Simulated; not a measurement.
# Mg2Si: the cost of one run

Program: an electronic-structure code. Level of theory: DFT PBE, scalar-relativistic, plane waves, PAW. These are calculated values, not measurements.

1 further run of the same task is left out (set aside as unsound or not needed).

### Step 1. The system as given

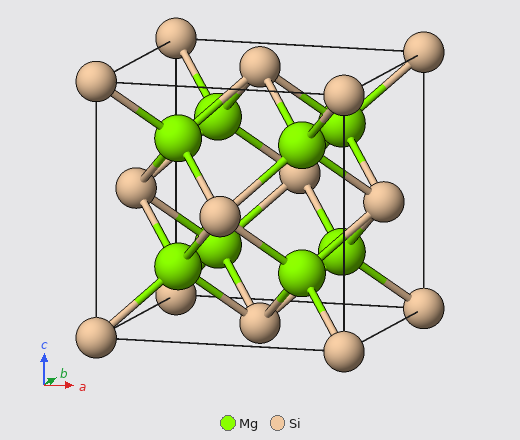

The starting structure, seen slightly off an axis (magnesium green, silicon light orange). Atoms on the faces are drawn again on the opposite ones. The cell drawn here is the conventional one.

As a file:

```cif
data_structure
_symmetry_space_group_name_H-M 'P 1'
_symmetry_Int_Tables_number 1
_cell_length_a 4.5184
_cell_length_b 4.5184
_cell_length_c 4.5184
_cell_angle_alpha 60.000
_cell_angle_beta 60.000
_cell_angle_gamma 60.000
_cell_volume 65.23
loop_
_atom_site_label
_atom_site_type_symbol
_atom_site_fract_x
_atom_site_fract_y
_atom_site_fract_z
_atom_site_occupancy
Mg1 Mg 0.25000 0.25000 0.25000 1
Mg2 Mg 0.75000 0.75000 0.75000 1
Si1 Si 0.00000 0.00000 0.00000 1
```

The structure comes from the Crystallography Open Database.

### Step 2. A change within the space group

The change: strain xx, yy, zz, yz, xz, xy = +2.9, +2.9, +2.9, +0.0, +0.0, +0.0 %.

input.yaml

```yaml
crystal:
  lattice:
    - [0.0, 3.28717575, 3.28717575]
    - [3.28717575, 0.0, 3.28717575]
    - [3.28717575, 3.28717575, 0.0]
  atoms:
    - { symbol: Mg, position: [0.25, 0.25, 0.25] }
    - { symbol: Mg, position: [0.75, 0.75, 0.75] }
    - { symbol: Si, position: [0.0, 0.0, 0.0] }
basis:
  ecutwfc: 420
kpoints:
  mp_grid: { grid: [10, 10, 10] }
hamiltonian:
  xc: pbe
scf:
  occupations: { method: gaussian, width: 0.05 }
output:
  forces: true
  stress: true
  eigenvalues: true
  populations: true
```

On the command line:

```sh
> dft run input.yaml --threads 1 --pin off --max-ram 1331MiB --backend cpu --events-out ev --progress --plain --runs-dir out
```

**Question.** How long does this run take on 1 thread of an x86-64 CPU, shared host, and how much memory does it need?

About 6 s, with a peak of 0.35 GiB.
